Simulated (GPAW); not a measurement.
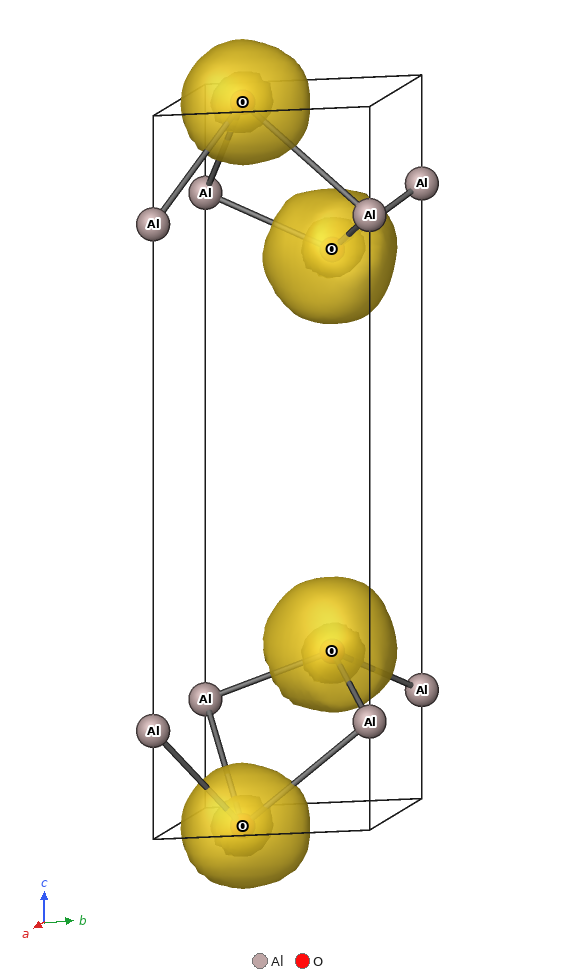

Figure 1: Al$_{2}$O$_{3}$. Isosurface of the ELF at 0.75 (yellow), seen slightly off an axis. Core shells and regions of very low density are left out. Sticks mark near contacts.

Space group P-6m2; a structure from a database of computed crystals, not necessarily the ambient phase.

These are results of GPAW 26.7.0, Kohn-Sham DFT of a periodic cell, PBE, GPAW PAW data sets (gpaw-data 1.2.1), not measurements.

**Where are the electrons localised?**

The ELF exceeds this value in three regions wrapped around O (the valence shell of each), counted in one cell of 5 atoms. Any copies at cell faces, edges or corners count once. Profiles from the grid: Al–O (1.80 Å): the ELF peaks at about 0.85 in the valence shell of O, 0.7 Å from its nucleus, and is about 0.60 at the midpoint.

**Does the calculation give a band gap?**

It is gapped, with a Kohn–Sham gap of 4.8 eV on the k-point mesh (the band edges may lie off the mesh, which would make the gap smaller).

Time and hardware: the PBE single point behind this (5 atoms in its input) took 47 s on one thread of Arm Neoverse V1. The host was shared with other jobs, which can slow a run.
